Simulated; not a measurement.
# Geometry relaxation of CH6Ge

- system: CH6Ge
- method: RKS PBE0-D4/def2-TZVP

Figures and captions count atoms from 1; the log counts them from 0 in places.

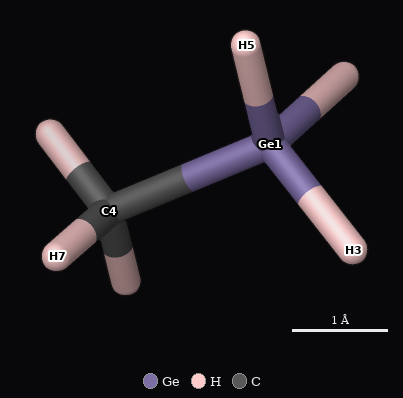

**Figure 1.** The structure as given in the input (stick view, seen at a tilt; atoms are numbered from 1 in the order of the input). Sticks mark near contacts. Bond lengths as drawn: C–Ge 1.95 Å, C–H 1.09 Å and Ge–H 1.54 to 1.55 Å.

Key numbers

- outcome: converged
- total energy: −57644.8854 eV
- mean-field energy: −57644.8004 eV
- dispersion energy: −0.0850 eV
- SCF solution under orbital rotations: stable
- largest force (length of the vector) at the end: 0.001 eV/Å
- dipole moment: 0.73 D
- hardware: 4 threads of Arm Neoverse V1, 23 GiB of memory available, shared host
- wall time: 5.5 s (CPU time 19 s)
- peak memory: 0.47 GiB

The input
```yaml
crystal:
  periodic: [false, false, false]
  atoms:
    - {symbol: Ge, position_ang: [-0.664968, -0.818463, 0.483402]}
    - {symbol: H, position_ang: [-1.302719, -1.840968, -0.470741]}
    - {symbol: H, position_ang: [-1.390200, -0.864570, 1.838000]}
    - {symbol: C, position_ang: [-0.690397, 0.975737, -0.276994]}
    - {symbol: H, position_ang: [0.796559, -1.268474, 0.733162]}
    - {symbol: H, position_ang: [-1.719763, 1.292509, -0.449087]}
    - {symbol: H, position_ang: [-0.215521, 1.682369, 0.404422]}
    - {symbol: H, position_ang: [-0.153125, 0.993613, -1.225605]}
basis:
  gaussian: {orbitals: def2-TZVP}
hamiltonian: {xc: pbe0, dispersion: d4}
relax: {f_tol: 0.005, max_steps: 200}
```

Launch command:
```bash
dft run in.yaml --threads 4 --pin off --events-out ev --progress --plain --max-ram 9574MiB
```

Log
```
Functional definition: PBE0
  name "PBE0"
  cite "Adamo & Barone, J. Chem. Phys. 110, 6158 (1999) doi:10.1063/1.478522"
  cite "Perdew, Burke & Ernzerhof, Phys. Rev. Lett. 77, 3865 (1996) doi:10.1103/PhysRevLett.77.3865"
  parent pbe
  parameter a = 0.25
  parameter kappa = 0.804
  parameter beta = 0.06672455060314922
  exchange = (1 - a)*pbe_x(kappa = kappa, mu = beta*pi^2/3) + a*exact_x
  correlation = pbe_c(beta = beta)
845 factors; their error is unknown
mean field evaluation 1: about -57639.5758 eV, gradient 4.9e1 eV
mean field evaluation 2: about -57637.0823 eV, gradient 5.5e1 eV
mean field evaluation 4: about -57644.5287 eV, gradient 8.2e-1 eV
mean field evaluation 8: about -57644.7967 eV, gradient 3.2e-2 eV
mean field -57644.79669493 eV, -2118.4072054921 hartree, gradient 4.2e-5 eV, S^2 0.000000; 0 other end points of the search recorded, 0 dependent functions left out
the calculation of the forces begins
reference -57644.79672310 eV, -2118.4072065272 hartree; 22, 22 occupied and 93, 93 virtual orbitals, 845 factors
relax step   1: F+E_penalty+E_count = -57644.88163930 eV  Δ(F+E_penalty+E_count) = +0.000e0 eV  max|allowed force component| = 3.333e-1 eV/Å  Δτ_max = 0.0000 Å  (23 SCF iters, accepted)
these checks for a lower state are left out or cut short: starts, cluster_reference, orbital_swaps, neighbouring_geometries, increment
845 factors; their error is unknown
mean field evaluation 16: about -57644.5347 eV, gradient 2.7e-3 eV
mean field -57644.79995334 eV, -2118.4073252364 hartree, gradient 6.4e-6 eV, S^2 0.000000; 0 other end points of the search recorded, 0 dependent functions left out
the calculation of the forces begins
reference -57644.79998158 eV, -2118.4073262742 hartree; 22, 22 occupied and 93, 93 virtual orbitals, 845 factors
relax step   2: F+E_penalty+E_count = -57644.88495436 eV  Δ(F+E_penalty+E_count) = -3.315e-3 eV  max|allowed force component| = 5.308e-2 eV/Å  Δτ_max = 0.0214 Å  (28 SCF iters, accepted)
these checks for a lower state are left out or cut short: starts, cluster_reference, orbital_swaps, neighbouring_geometries, increment
845 factors; their error is unknown
mean field -57644.80041604 eV, -2118.4073422403 hartree, gradient 6.4e-6 eV, S^2 0.000000; 0 other end points of the search recorded, 0 dependent functions left out
the calculation of the forces begins
reference -57644.80044426 eV, -2118.4073432773 hartree; 22, 22 occupied and 93, 93 virtual orbitals, 845 factors
relax step   3: F+E_penalty+E_count = -57644.88538170 eV  Δ(F+E_penalty+E_count) = -4.273e-4 eV  max|allowed force component| = 1.591e-2 eV/Å  Δτ_max = 0.0083 Å  (29 SCF iters, accepted)
these checks for a lower state are left out or cut short: starts, cluster_reference, orbital_swaps, neighbouring_geometries, increment
845 factors; their error is unknown
mean field evaluation 32: about -57644.8004 eV, gradient 7.8e-5 eV
mean field -57644.80042077 eV, -2118.4073424142 hartree, gradient 7.8e-5 eV, S^2 0.000000; 0 other end points of the search recorded, 0 dependent functions left out
the calculation of the forces begins
reference -57644.80044899 eV, -2118.4073434512 hartree; 22, 22 occupied and 93, 93 virtual orbitals, 845 factors
relax step   4: F+E_penalty+E_count = -57644.88539233 eV  Δ(F+E_penalty+E_count) = -1.063e-5 eV  max|allowed force component| = 1.126e-3 eV/Å  Δτ_max = 0.0006 Å  (17 SCF iters, accepted)
```

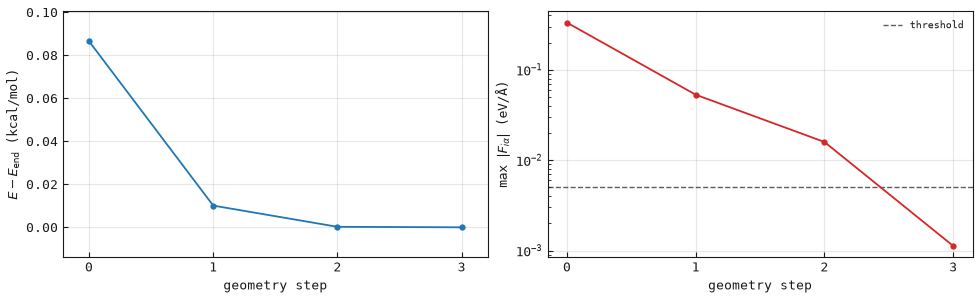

**Figure 2.** Progress of the relaxation, step by step (the first geometry is step 0 here and step 1 in the log).

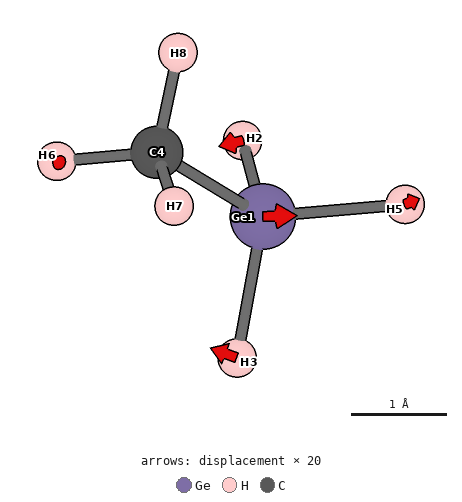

**Figure 3.** The starting structure with the displacements as red arrows, magnified 20 times (ball-and-stick view, seen at a tilt). The two geometries are laid on each other by the best rigid fit. The largest move after the best rigid fit is that of Ge1, 0.019 Å. By element the largest moves are Ge 0.019 Å, H 0.016 Å, C 0.004 Å. Among the contacts that change: Ge1–H5 1.550 → 1.539 Å. The energy falls by 0.09 kcal/mol in 3 geometry steps. Largest force component: 0.33 eV/Å at the start, 0.0011 eV/Å at the end. (Atoms are counted from 1 in the order of the input.)

```
845 factors; their error is unknown
mean field -57644.80042077 eV, -2118.4073424142 hartree, gradient 7.8e-5 eV, S^2 0.000000; 1 other end points of the search recorded, 0 dependent functions left out
the calculation of the forces begins
reference -57644.80044899 eV, -2118.4073434512 hartree; 22, 22 occupied and 93, 93 virtual orbitals, 845 factors
Total energy: -57644.88542055 eV, -2118.4104660985 hartree
Atom 0 at    -0.647510    -0.824787     0.487481 Å, force    -0.000099    -0.000267     0.000104 eV/Å
Atom 1 at    -1.312017    -1.830329    -0.470022 Å, force     0.000062     0.000158     0.000054 eV/Å
Atom 2 at    -1.400848    -0.857021     1.829471 Å, force     0.000085     0.000079    -0.000128 eV/Å
Atom 3 at    -0.690134     0.972499    -0.274905 Å, force     0.000130    -0.000027     0.000003 eV/Å
Atom 4 at     0.805514    -1.270144     0.732119 Å, force    -0.000043     0.000032    -0.000030 eV/Å
Atom 5 at    -1.720401     1.285877    -0.447064 Å, force    -0.001126    -0.000034    -0.000048 eV/Å
Atom 6 at    -0.218636     1.682918     0.405016 Å, force     0.000451     0.000388     0.000866 eV/Å
Atom 7 at    -0.156102     0.992739    -1.225538 Å, force     0.000540    -0.000329    -0.000821 eV/Å
Dipole moment:    -0.003295     0.138978    -0.058952 e Å
```

Trajectory as extended XYZ (Å, eV, eV/Å), 4 frames, from step=1 to step=4
```
8
Properties=species:S:1:pos:R:3:forces:R:3 step=1 energy=-57644.88164
Ge   -0.6650   -0.8185    0.4834    0.3333  -0.1457   0.0817
H    -1.3027   -1.8410   -0.4707   -0.0693   0.0156  -0.0205
H    -1.3902   -0.8646    1.8380   -0.0763   0.0268  -0.0050
C    -0.6904    0.9757   -0.2770   -0.0599   0.0303  -0.0036
H     0.7966   -1.2685    0.7332   -0.1219   0.0563  -0.0357
H    -1.7198    1.2925   -0.4491    0.0129   0.0330  -0.0184
H    -0.2155    1.6824    0.4044   -0.0084  -0.0050   0.0096
H    -0.1531    0.9936   -1.2256   -0.0103  -0.0113  -0.0082
8
Properties=species:S:1:pos:R:3:forces:R:3 step=2 energy=-57644.88495
Ge   -0.6450   -0.8249    0.4877   -0.0109  -0.0203   0.0089
H    -1.3149   -1.8279   -0.4684    0.0160  -0.0131  -0.0051
H    -1.4049   -0.8557    1.8261    0.0201  -0.0067   0.0121
C    -0.6923    0.9707   -0.2742    0.0239   0.0237  -0.0061
H     0.8124   -1.2666    0.7303   -0.0531   0.0088  -0.0028
H    -1.7209    1.2891   -0.4479    0.0017  -0.0190   0.0067
H    -0.2184    1.6785    0.4067    0.0011   0.0136  -0.0039
H    -0.1562    0.9885   -1.2236    0.0012   0.0131  -0.0097
8
Properties=species:S:1:pos:R:3:forces:R:3 step=3 energy=-57644.88538
Ge   -0.6475   -0.8251    0.4876   -0.0007   0.0159  -0.0070
H    -1.3119   -1.8305   -0.4695   -0.0027  -0.0041  -0.0050
H    -1.4007   -0.8576    1.8292   -0.0032   0.0008   0.0062
C    -0.6902    0.9728   -0.2751    0.0002  -0.0146   0.0062
H     0.8052   -1.2703    0.7322    0.0060  -0.0014   0.0008
H    -1.7202    1.2863   -0.4472   -0.0063   0.0004  -0.0004
H    -0.2186    1.6830    0.4048    0.0031   0.0038   0.0048
H    -0.1562    0.9930   -1.2256    0.0035  -0.0009  -0.0056
8
Properties=species:S:1:pos:R:3:forces:R:3 step=4 energy=-57644.88539
Ge   -0.6475   -0.8248    0.4875   -0.0001  -0.0003   0.0001
H    -1.3120   -1.8303   -0.4700    0.0001   0.0002   0.0001
H    -1.4008   -0.8570    1.8295    0.0001   0.0001  -0.0001
C    -0.6901    0.9725   -0.2749    0.0001   0.0000   0.0000
H     0.8055   -1.2701    0.7321    0.0000   0.0000   0.0000
H    -1.7204    1.2859   -0.4471   -0.0011   0.0000   0.0000
H    -0.2186    1.6829    0.4050    0.0005   0.0004   0.0009
H    -0.1561    0.9927   -1.2255    0.0005  -0.0003  -0.0008
```

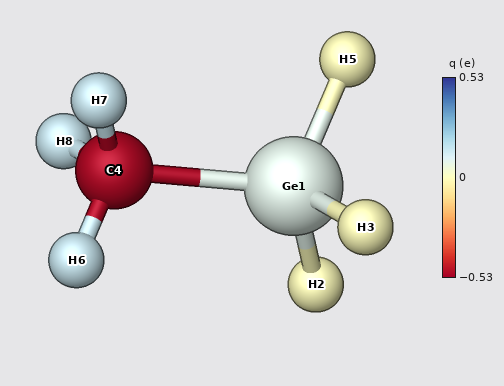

**Figure 4.** Mulliken charges, as the colour of each atom (ball-and-stick view, seen at a tilt; atoms are numbered from 1 in the order of the input; Mulliken charges depend strongly on the basis). By element: Ge +0.09, H −0.01 to +0.15 and C −0.50 e.
